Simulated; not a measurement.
# S_i (4-fold void) (−1) in a 54-atom cell of ZnS (F-43m)

Wanted: the geometry of S_i (4-fold void) at charge −1 in ZnS (F-43m), and the states that it brings. We take a cell of 54 host atoms with 1 S put in.

Method: plane-wave PAW DFT, r2SCAN; relaxation and single points of a defect supercell at fixed charge in a uniform background.

## Step 1: Set-up

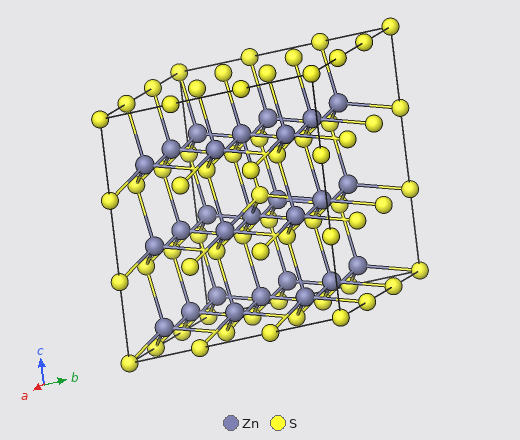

Start, viewed slightly off an axis; zinc blue, sulfur yellow. Bonds to atoms that aren't drawn are left out. Some periodic images of atoms are drawn too.

The cell holds 55 atoms: 27 Zn and 28 S. Cell: a = 11.435 Å, b = 11.435 Å, c = 11.435 Å, α = 60.0°, β = 60.0°, γ = 60.0°. It derives from ZnS (space group F-43m). Nearest the centre at fractional (0.083, 0.750, 0.750): S55 at 0.00 Å, Zn17 at 2.33 Å, Zn13 at 2.33 Å, Zn5 at 2.33 Å, Zn35 at 2.33 Å, S52 at 2.70 Å, S48 at 2.70 Å, S54 at 2.70 Å. The cell carries charge −1.

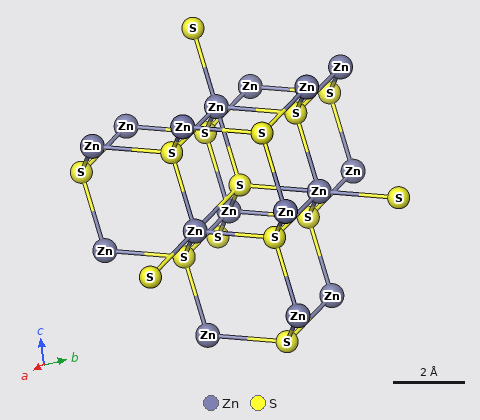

The atoms within 5 Å of the centre.

The host's dielectric constants go in as inputs: 6.09 for the electrons alone, 9.21 with the ions, computed on the host (DFPT, PBEsol, on the r2SCAN cell), and a cell off the functional's own equilibrium shifts the ionic part.

The cell's shortest repeat is 11.4 Å.

The total moment is held at 1 μB.

## Step 2: Relaxation, r2SCAN

Each atom starts 0.05 Å or so off its site in a random direction: a symmetric start keeps its symmetry, and would miss off-centre moves and Jahn–Teller distortions. Forces are taken at one point at (¼, ¼, ¼). The cell holds 1 electron more than the neutral one, with a uniform background that keeps it neutral on the whole. The electron count is odd, so at least one spin is unpaired; this run locks the moment at 1 μB.

qm1_M1.relax/input.yaml

```yaml
crystal:
  lattice:
    - [0.0, 8.08548368, 8.08548368]
    - [8.08548368, 0.0, 8.08548368]
    - [8.08548368, 8.08548368, 0.0]
  atoms:
    - { symbol: Zn, position: [0.0, 0.0, 0.0] }
    - { symbol: S, position: [0.25, 0.25, 0.25] }
    - { symbol: Zn, position: [0.0, 0.0, 0.33333333] }
    - { symbol: S, position: [0.25, 0.25, 0.58333333] }
    - { symbol: Zn, position: [0.0, 0.0, 0.66666667] }
    - { symbol: S, position: [0.25, 0.25, 0.91666667] }
    - { symbol: Zn, position: [0.0, 0.33333333, 0.0] }
    - { symbol: S, position: [0.25, 0.58333333, 0.25] }
    - { symbol: Zn, position: [0.0, 0.33333333, 0.33333333] }
    - { symbol: S, position: [0.25, 0.58333333, 0.58333333] }
    - { symbol: Zn, position: [0.0, 0.33333333, 0.66666667] }
    - { symbol: S, position: [0.25, 0.58333333, 0.91666667] }
    - { symbol: Zn, position: [0.0, 0.66666667, 0.0] }
    - { symbol: S, position: [0.25, 0.91666667, 0.25] }
    - { symbol: Zn, position: [0.0, 0.66666667, 0.33333333] }
    - { symbol: S, position: [0.25, 0.91666667, 0.58333333] }
    - { symbol: Zn, position: [0.0, 0.66666667, 0.66666667] }
    - { symbol: S, position: [0.25, 0.91666667, 0.91666667] }
    - { symbol: Zn, position: [0.33333333, 0.0, 0.0] }
    - { symbol: S, position: [0.58333333, 0.25, 0.25] }
    - { symbol: Zn, position: [0.33333333, 0.0, 0.33333333] }
    - { symbol: S, position: [0.58333333, 0.25, 0.58333333] }
    - { symbol: Zn, position: [0.33333333, 0.0, 0.66666667] }
    - { symbol: S, position: [0.58333333, 0.25, 0.91666667] }
    - { symbol: Zn, position: [0.33333333, 0.33333333, 0.0] }
    - { symbol: S, position: [0.58333333, 0.58333333, 0.25] }
    - { symbol: Zn, position: [0.33333333, 0.33333333, 0.33333333] }
    - { symbol: S, position: [0.58333333, 0.58333333, 0.58333333] }
    - { symbol: Zn, position: [0.33333333, 0.33333333, 0.66666667] }
    - { symbol: S, position: [0.58333333, 0.58333333, 0.91666667] }
    - { symbol: Zn, position: [0.33333333, 0.66666667, 0.0] }
    - { symbol: S, position: [0.58333333, 0.91666667, 0.25] }
    - { symbol: Zn, position: [0.33333333, 0.66666667, 0.33333333] }
    - { symbol: S, position: [0.58333333, 0.91666667, 0.58333333] }
    - { symbol: Zn, position: [0.33333333, 0.66666667, 0.66666667] }
    - { symbol: S, position: [0.58333333, 0.91666667, 0.91666667] }
    - { symbol: Zn, position: [0.66666667, 0.0, 0.0] }
    - { symbol: S, position: [0.91666667, 0.25, 0.25] }
    - { symbol: Zn, position: [0.66666667, 0.0, 0.33333333] }
    - { symbol: S, position: [0.91666667, 0.25, 0.58333333] }
    - { symbol: Zn, position: [0.66666667, 0.0, 0.66666667] }
    - { symbol: S, position: [0.91666667, 0.25, 0.91666667] }
    - { symbol: Zn, position: [0.66666667, 0.33333333, 0.0] }
    - { symbol: S, position: [0.91666667, 0.58333333, 0.25] }
    - { symbol: Zn, position: [0.66666667, 0.33333333, 0.33333333] }
    - { symbol: S, position: [0.91666667, 0.58333333, 0.58333333] }
    - { symbol: Zn, position: [0.66666667, 0.33333333, 0.66666667] }
    - { symbol: S, position: [0.91666667, 0.58333333, 0.91666667] }
    - { symbol: Zn, position: [0.66666667, 0.66666667, 0.0] }
    - { symbol: S, position: [0.91666667, 0.91666667, 0.25] }
    - { symbol: Zn, position: [0.66666667, 0.66666667, 0.33333333] }
    - { symbol: S, position: [0.91666667, 0.91666667, 0.58333333] }
    - { symbol: Zn, position: [0.66666667, 0.66666667, 0.66666667] }
    - { symbol: S, position: [0.91666667, 0.91666667, 0.91666667] }
    - { symbol: S, position: [0.083333, 0.75, 0.75] }
  host:
    repeats: [3, 3, 3]
    atoms:
      - { symbol: Zn, position: [0.0, 0.0, 0.0] }
      - { symbol: S, position: [0.75, 0.75, 0.75] }
total_charge: -1
basis:
  ecutwfc: 500
  xc_grid: 2
hamiltonian:
  xc: r2scan
  pseudopotentials: { kind: paw, paw: { folder: soft_1 } }
kpoints:
  mp_grid: { grid: [1, 1, 1], shift: [0.25, 0.25, 0.25] }
magnetization:
  spin_polarized: true
  initial_magnetization: 1
  spin_locking: { lock_magnetization: hard }
scf:
  occupations: { method: fixed }
  max_iter: 60
output:
  forces: true
  charged_corrections:
    epsilon: 6.09
    static_epsilon: 9.21
    defect_position: [0.083333, 0.75, 0.75]
relax:
  f_tol: 0.02
  max_steps: 80
  random_displacement: { amplitude: 0.05, seed: 9227 }
checkpoint:
  write: "../qm1_M1.relax.run"
  compress: false
  write_wavefunctions: true
  write_every: 100000
```

Started as:

```bash
dft run input.yaml --threads 8 --pin off --max-ram 15073MiB --backend cpu --events-out ev --progress --plain --runs-dir out
```

Numbers of over 12 decimals in the logs are rounded to 6 here.

Output:

```text
[... repeated set-up lines and file paths are left out, and long positions are rounded to six places ...]
Warning: This run holds its total moment fixed (magnetization.spin_locking.lock_magnetization: hard) and mixes its density by anderson or broyden (scf.mixing.algorithm, typed or taken by auto). [...]
Engine: dft, aarch64-unknown-linux-gnu
Pseudopotentials: kind: paw
Pseudopotential: Zn, paw, valence charge 12, recommended cutoff 500 eV (meta_gga), soft_1/Zn.paw
Pseudopotential: S, paw, valence charge 6, recommended cutoff 500 eV (meta_gga), soft_1/S.paw
Functional definition: r2SCAN
  parameter k0 = 0.174
  parameter k1 = 0.065
  parameter a1 = 4.9479
  exchange = r2scan_x(k0 = k0, k1 = k1, a1 = a1)
  correlation = r2scan_c
Crystal: 55 atoms, lattice volume = 1057.178 Å³
Basis set: ecut = 500 eV, 26813 PW (Γ), exchange–correlation on 180×180×180 points (8 copies of the dense FFT grid, shifted against one another)
Bands: 302, of which v1, the nominal top of the filled ones, is band 247 counted from 1 (246 counted from 0)
Symmetry: 1 space group operations
k-points: 1
Non-local potential: Zn, projectors of the file, l = 0: 2, l = 1: 2, l = 2: 3, l = 3: 1
Non-local potential: S, projectors of the file, l = 0: 2, l = 1: 2, l = 2: 1
PAW form: soft (Blöchl's): semilocal exchange-correlation on the pseudo side does not see the compensation charge
PAW frozen core: Zn, regenerated for the run's functional (the file was generated under x = pbe(κ = 0.804, μ = 0.219515), c = pbe(β = 0.066725))
PAW frozen core: S, regenerated for the run's functional (the file was generated under x = pbe(κ = 0.804, μ = 0.219515), c = pbe(β = 0.066725))
PAW one-centre angular grid: Zn, 590 points (default); XC on 160 Gauss nodes
PAW one-centre angular grid: S, 302 points (default); XC on 160 Gauss nodes
Initial density: superposition of atomic densities (chi_scale 0.1, normalization cell, long waves kept (reshape's long-wave potential 0.16 eV rms))
Starting moments: Σ|m| = 1 μB on 55 of 55 sites
Initial wavefunctions: pseudopotential atomic-orbital guess
Functional: x = r2scan, c = r2scan; τ floored in thin density (d = 2e-4 eV/Å³)
iter 1 solved again at ethr=2.72e-3 eV; its pass at ethr=3.10e-3 eV (dr2=1.34e1 eV) is discarded
SCF iter   1: F=—  HF=-115192.740628 eV  |F-HF|=—  |Δ(HF+E_count)|=         —  Δρ=2.45e-2 (↑2.28e-2 ↓2.45e-2)  dr2=1.35e1  dr2_τ=1.21e-1  dr2_m=9.71e-2  M=1.000 μB ∫|m|=1.035 μB  β_m=1.20  ethr=2.72e-3  ⟨swp⟩=1.0  Hψ=2882  notcnv=0  defer=98
preconditioner: auto → Resta (q_TF=auto, 2.403 Å⁻¹)  ε∞=5.6  [insulator: Δε(μ)=0.040 eV  Ē_g=11.795 eV  n_scr=258 (ndim 8)  ℏωp=25.4 eV  f_vac=0.000  ε∞_Penn≈5.6]
spin=Collinear: Resta preconditioning applied to the charge; magnetization (m = ρ↑ − ρ↓) channel mixes plain (no charge-response kernel on spin).
SCF iter   2: F=—  HF=-115192.572964 eV  |F-HF|=—  |Δ(HF+E_count)|=   1.68e-1  Δρ=1.46e-2 (↑1.46e-2 ↓1.44e-2)  dr2=5.98e0  dr2_τ=1.10e-2  dr2_m=2.37e-3  M=1.000 μB ∫|m|=1.160 μB  β_m=1.20  ethr=2.72e-3  ⟨swp⟩=3.0  Hψ=969  notcnv=0  defer=107  κ⁻¹=1.0e0(r=1)
SCF iter   3: F=—  HF=-115192.575559 eV  |F-HF|=—  |Δ(HF+E_count)|=   2.60e-3  Δρ=5.57e-3 (↑5.52e-3 ↓5.57e-3)  dr2=1.11e0  dr2_τ=3.25e-3  dr2_m=3.58e-3  M=1.000 μB ∫|m|=1.222 μB  β_m=1.20  ethr=1.21e-3  ⟨swp⟩=3.5  Hψ=1165  notcnv=0  defer=106  κ⁻¹=5.5e-2(r=2)
SCF iter   4: F=—  HF=-115192.589816 eV  |F-HF|=—  |Δ(HF+E_count)|=   1.43e-2  Δρ=2.12e-3 (↑1.79e-3 ↓2.12e-3)  dr2=1.17e-1  dr2_τ=7.20e-4  dr2_m=2.61e-3  M=1.000 μB ∫|m|=1.187 μB  β_m=1.20  ethr=2.25e-4  ⟨swp⟩=2.5  Hψ=950  notcnv=0  defer=107  κ⁻¹=1.3e-2(r=3)
SCF iter   5: F=—  HF=-115192.622034 eV  |F-HF|=—  |Δ(HF+E_count)|=   3.22e-2  Δρ=1.35e-3 (↑1.35e-3 ↓1.30e-3)  dr2=5.29e-2  dr2_τ=2.44e-4  dr2_m=3.13e-4  M=1.000 μB ∫|m|=1.181 μB  β_m=1.20  ethr=2.38e-5  ⟨swp⟩=2.0  Hψ=1003  notcnv=0  defer=107  κ⁻¹=2.2e-3(r=4)
SCF iter   6: F=—  HF=-115192.632097 eV  |F-HF|=—  |Δ(HF+E_count)|=   1.01e-2  Δρ=5.39e-4 (↑4.06e-4 ↓5.39e-4)  dr2=8.06e-3  dr2_τ=4.51e-5  dr2_m=2.31e-4  M=1.000 μB ∫|m|=1.184 μB  β_m=1.20  ethr=1.07e-5  ⟨swp⟩=2.5  Hψ=1004  notcnv=0  defer=107  κ⁻¹=6.6e-4(r=5)
SCF iter   7: F=—  HF=-115192.633142 eV  |F-HF|=—  |Δ(HF+E_count)|=   1.04e-3  Δρ=4.44e-4 (↑3.36e-4 ↓4.44e-4)  dr2=5.67e-3  dr2_τ=2.02e-5  dr2_m=6.77e-5  M=1.000 μB ∫|m|=1.184 μB  β_m=1.20  ethr=1.63e-6  ⟨swp⟩=2.0  Hψ=1098  notcnv=0  defer=107  κ⁻¹=4.6e-5(r=6)
SCF iter   8: F=—  HF=-115192.633498 eV  |F-HF|=—  |Δ(HF+E_count)|=   3.56e-4  Δρ=2.45e-4 (↑1.97e-4 ↓2.45e-4)  dr2=2.28e-3  dr2_τ=4.39e-6  dr2_m=1.39e-5  M=1.000 μB ∫|m|=1.184 μB  β_m=1.20  ethr=1.15e-6  ⟨swp⟩=3.0  Hψ=1470  notcnv=0  defer=107  κ⁻¹=1.4e-5(r=7)
SCF iter   9: F=—  HF=-115192.633144 eV  |F-HF|=—  |Δ(HF+E_count)|=   3.54e-4  Δρ=1.61e-4 (↑1.61e-4 ↓1.29e-4)  dr2=8.05e-4  dr2_τ=2.31e-6  dr2_m=7.91e-6  M=1.000 μB ∫|m|=1.185 μB  β_m=1.20  ethr=4.63e-7  ⟨swp⟩=2.5  Hψ=1220  notcnv=0  defer=107  κ⁻¹=1.3e-5(r=8)
SCF iter  10: F=—  HF=-115192.633021 eV  |F-HF|=—  |Δ(HF+E_count)|=   1.24e-4  Δρ=1.12e-4 (↑4.26e-5 ↓1.12e-4)  dr2=1.49e-4  dr2_τ=1.15e-6  dr2_m=3.26e-5  M=1.000 μB ∫|m|=1.184 μB  β_m=1.20  ethr=1.63e-7  ⟨swp⟩=2.0  Hψ=1000  notcnv=0  defer=107  κ⁻¹=8.1e-6(r=8)
[...]
relax step  19: F+E_penalty+E_count = -115195.22148707 eV  Δ(F+E_penalty+E_count) = -8.904e-4 eV  max|allowed force component| = 1.969e-2 eV/Å  Δτ_max = 0.0167 Å  (11 SCF iters, accepted)
NSCF: frozen V_eff on 1 k-points
the band table was solved once a step of the walk had ended and its energy, with any forces and stress, was formed, with the checks that follow a solve (2676 applications of the Hamiltonian). They found nothing against the state; [...]
iter 1 solved again at ethr=1.21e-12 eV; its pass at ethr=3.10e-3 eV (dr2=5.97e-9 eV) is discarded
SCF iter   1: F=—  HF=-115195.221487 eV  |F-HF|=—  |Δ(HF+E_count)|=         —  Δρ=3.61e-7 (↑3.61e-7 ↓3.43e-7)  dr2=5.98e-9  dr2_τ=1.79e-11  dr2_m=7.71e-11  M=1.000 μB ∫|m|=1.181 μB  β_m=1.20  ethr=1.21e-12  ⟨swp⟩=2.0  Hψ=2173  notcnv=0
SCF iter   2: F=-115195.221487 eV  HF=-115195.221487 eV  |F-HF|=5.82e-10  |Δ(HF+E_count)|=  6.69e-10  Δρ=2.57e-7 (↑2.57e-7 ↓2.54e-7)  dr2=3.55e-9  dr2_τ=8.48e-12  dr2_m=3.85e-12  M=1.000 μB ∫|m|=1.181 μB  ethr=1.21e-12  ⟨swp⟩=2.5  Hψ=1106  notcnv=0
SCF 20 converged in 2 iterations: F = -115195.221487 eV  dr2 = 3.55e-9
NSCF: frozen V_eff on 1 k-points
the band table was solved once a step of the walk had ended and its energy, with any forces and stress, was formed, with the checks that follow a solve (1842 applications of the Hamiltonian). They found nothing against the state; [...]
SCF converged after 2 iterations
Stability not checked: this state was not tested for a lower state beside it, because the mixer in use, unlike msr1, does not test its closes by its own steps (another_mixer; see scf.mixing.algorithm and scf.lower_state_search)
Magnetization: 1.0000 μB (247.0000 up, 246.0000 down)
Absolute magnetization: 1.1862 μB (∫|ρ↑−ρ↓|, with the PAW one-centre terms)
Spin contamination: 0.0053 ħ² per cell (⟨S²⟩ above its minimum at these occupations)
Per-site moments (μB) at R_I (Å): [(0.00140884, 0.927375), (0.00283814, 0.945992), (-3.7714633312077583e-5, 0.953015), [... 52 left out ...]
Free energy (F): -115195.221487 eV
Harris-Foulkes:  -115195.221487 eV  (|F-HF|=5.82e-10)
Internal energy: -115195.221487 eV  (E = F + TS)
E sigma→0 (E₀):  -115195.221487 eV
Fermi energy:    7.775802 (↑ 7.775802, ↓ 6.400810) eV
--- Per-component energies (eV) ---
  E_band       = 56.398898
  E_kinetic    = 6944.192763
  E_local      = -61269.766050  (includes V_loc(G=0)·N_el)
  E_nonlocal   = 23282.990901
  E_hartree    = 23442.578141
  E_xc         = -4257.681034
  E_vxc        = -3905.736339  (∫ρ·V_xc dr)
  E_paw        = -69021.781457  (= ΣΔE_a)
  E_vpaw       = -12069.665865  (= ΣTr[D̂ρ^β])
  E_aug_tail   = 0.001933  (compensation charges beyond the density's cutoff)
  E_vtau       = 189.224879  (kinetic-family band-sum trace: ∫τ·v_τ [+ j·A + Jᵃ·Aᵃ] dr)
  E_ewald      = -34307.752560
  E_core_change = -8.004123  (= ΣΔE_core)
  E_smearing   = -0.000000  (= −TS)
  E_closure    = -0.000000  (closes the sum)
  E_deformation_potential = -12.134596  (in the stress; not in F)
  Σ components = -115195.221487   (vs F -115195.221487, Δ=0.00e0)
--- Forces (eV/Å), atoms counted from 1 ---
  atom   1  Zn    -0.00095146    -0.00462360    -0.00182646
  atom   2  S      0.00398516     0.00108529    -0.00123898
  [... 2 atoms left out ...]
  atom   5  Zn    -0.00099399     0.00578167    -0.00010230
  [... 4 atoms left out ...]
  atom  10  S      0.00465090     0.00331710     0.00215595
  [... 2 atoms left out ...]
  atom  13  Zn     0.00554295     0.00204682    -0.00146560
  [... 2 atoms left out ...]
  atom  16  S      0.00326704    -0.00436099    -0.00233349
  atom  17  Zn     0.00062120    -0.00085762     0.00214421
  [... 17 atoms left out ...]
  atom  35  Zn     0.00424944    -0.00043079    -0.00539785
  [... 12 atoms left out ...]
  atom  48  S     -0.00721188     0.00165530    -0.01814880
  [... 3 atoms left out ...]
  atom  52  S     -0.00408781    -0.00340000    -0.00019268
  [... 1 atom left out ...]
  atom  54  S      0.00191277     0.00695783     0.01034738
  atom  55  S     -0.00026363    -0.01120784     0.01968955
  max |Σ_I F_I| component: 1.33e-4 eV/Å
--- Charged-cell corrections in eV (Makov–Payne, q = -1.000 e, ε = 9.210) ---
  F (periodic)     = -115195.221487  (uncorrected; the corrections below are reported, never added to it)
  E_corr1          = +0.221642  (monopole, q²α_M/2εL)
  F Makov-Payne    = -115194.999845  (F + E_corr1; no measured alignment; for a localised charge, not one spread in a band: unchecked)
  no potential alignment in this run, which stands beside a crystal: run the host's input off dft write-host-input, and read the two finished runs by dft place-levels (neither reads a slab, a wire or a sheet, whose cell leaves a vacuum)
--- Band table (eV) ---
  k-point 0 ↑: bands = ["-8.0535", "-7.6687", "-7.4725", "-7.3982", [... 294 left out ...] "13.0872", "13.1283", "13.1668", "13.1901"]
  k-point 0 ↓: bands = ["-7.9959", "-7.6021", "-7.4125", "-7.3822", [... 294 left out ...] "13.0947", "13.1326", "13.1717", "13.2007"]
--- Relaxed structure (19 steps of the walk, 17 accepted, 0 SCFs on fresh bases) ---
  F+E_penalty+E_count = -115195.22148707 eV   max|allowed force component| = 1.969e-2 eV/Å
  atoms:
    - { symbol: Zn, position: [0.000522, 0.005494, -0.001803] }
    - { symbol: S, position: [0.249913, 0.248391, 0.248569] }
    [... 2 atoms left out ...]
    - { symbol: Zn, position: [0.008014, 0.008064, 0.649082] }
    [... 4 atoms left out ...]
    - { symbol: S, position: [0.250213, 0.584523, 0.584719] }
    [... 2 atoms left out ...]
    - { symbol: Zn, position: [0.021920, 0.622503, 0.012298] }
    [... 2 atoms left out ...]
    - { symbol: S, position: [0.267673, 0.933095, 0.550195] }
    - { symbol: Zn, position: [0.000550, 0.669917, 0.669728] }
    [... 17 atoms left out ...]
    - { symbol: Zn, position: [0.309517, 0.680816, 0.681039] }
    [... 12 atoms left out ...]
    - { symbol: S, position: [0.915066, 0.575896, 0.919828] }
    [... 3 atoms left out ...]
    - { symbol: S, position: [0.916970, 0.920569, 0.576906] }
    [... 1 atom left out ...]
    - { symbol: S, position: [0.870721, 1.004095, 0.902775] }
    - { symbol: S, position: [0.082902, 0.803878, 0.829102] }
```

Elapsed: 14 min, on 8 threads of Arm Neoverse V2, shared host; peak memory 5.1 GiB.

Relaxation path:

```csv
step,energy less that of the first step (eV),largest force component (eV/Å)
1,0.0000,2.8789
2,-1.7905,1.3057
3,-1.9640,1.3900
4,-2.1879,0.2487
5,-2.2060,0.1401
6,-2.2318,0.2589
7,-2.2594,0.2387
8,-2.3241,0.1918
9,-2.3406,0.2108
10,-2.4177,0.2681
11,-2.4844,0.1448
12,-2.5094,0.2031
13,-2.5310,0.1954
14,-2.5209,0.3363
15,-2.5641,0.1124
16,-2.5837,0.0468
17,-2.5870,0.0442
18,-2.5844,0.0866
19,-2.5879,0.0197
```

Relaxation steps 14, 18 were tried and not accepted.

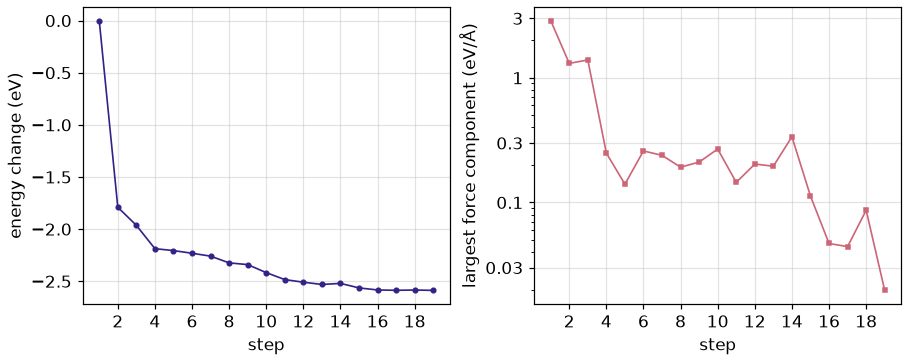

Energy and largest force along the relaxation.

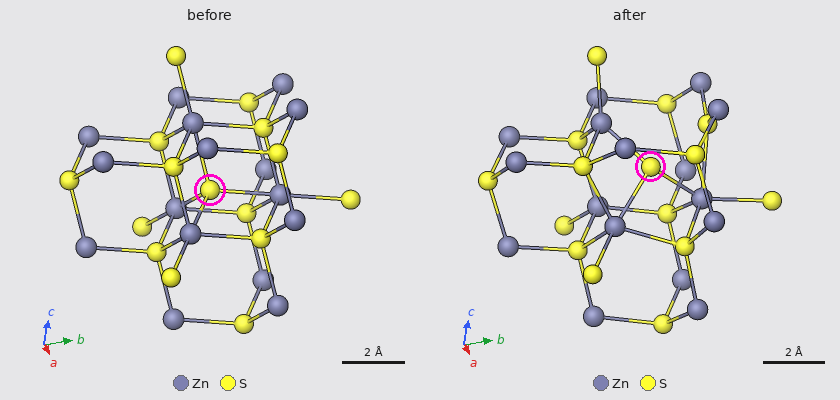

Before and after: the atoms that start within 5 Å of the centre. S55, which moves most, is ringed if it is among them.

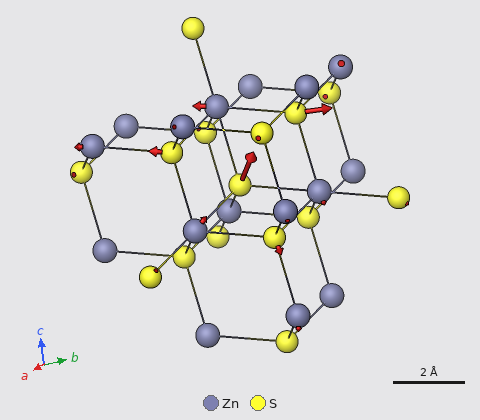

Displacements in the relaxation from the typed sites near the centre, scaled, the mean shift taken out; the longest in the cell stands for 1.33 Å.

The atoms that moved most (Å, from the sites as typed, ahead of the random displacement, the mean shift of all atoms taken out):

| atom | dx | dy | dz | length |
| --- | --- | --- | --- | --- |
| S55 | 1.083 | 0.641 | 0.421 | 1.327 |
| S54 | 0.602 | -0.479 | 0.324 | 0.835 |
| S12 | -0.211 | 0.361 | -0.123 | 0.436 |
| Zn13 | -0.250 | 0.282 | -0.191 | 0.423 |
| S16 | -0.127 | -0.120 | 0.264 | 0.317 |
| Zn25 | -0.189 | 0.124 | -0.160 | 0.277 |
| Zn35 | 0.238 | -0.071 | -0.090 | 0.264 |
| Zn37 | -0.005 | -0.102 | -0.160 | 0.190 |

The largest force component ends at 0.0197 eV/Å, within the tolerance of 0.02 eV/Å. The energy fell by 2.59 eV, counted from the randomly displaced start.

Neighbours of S55 at the end:

```csv
atom,distance (Å)
Zn13,2.195
Zn5,2.319
Zn35,2.431
S54,2.483
S12,2.793
S16,2.914
Zn1,3.226
S18,3.356
```

(Part 1 of 2 ends here.)

[Logs are printed without paths, hosts, clocks, repeated set-up lines and the standing remarks that a program may print on its own settings, such as how far it seeks lower states.]

[Hosts, paths, dates, database ids (printed as entryN), source tags and the programs' standing remarks are cut or masked in the printed files.]

[A defect's name tells the site on which it was built; relaxed atoms can leave that site.]

[For some hosts the program warned that the k-mesh of the response run may be too coarse for force constants and the static dielectric constant; such warnings are not shown here.]
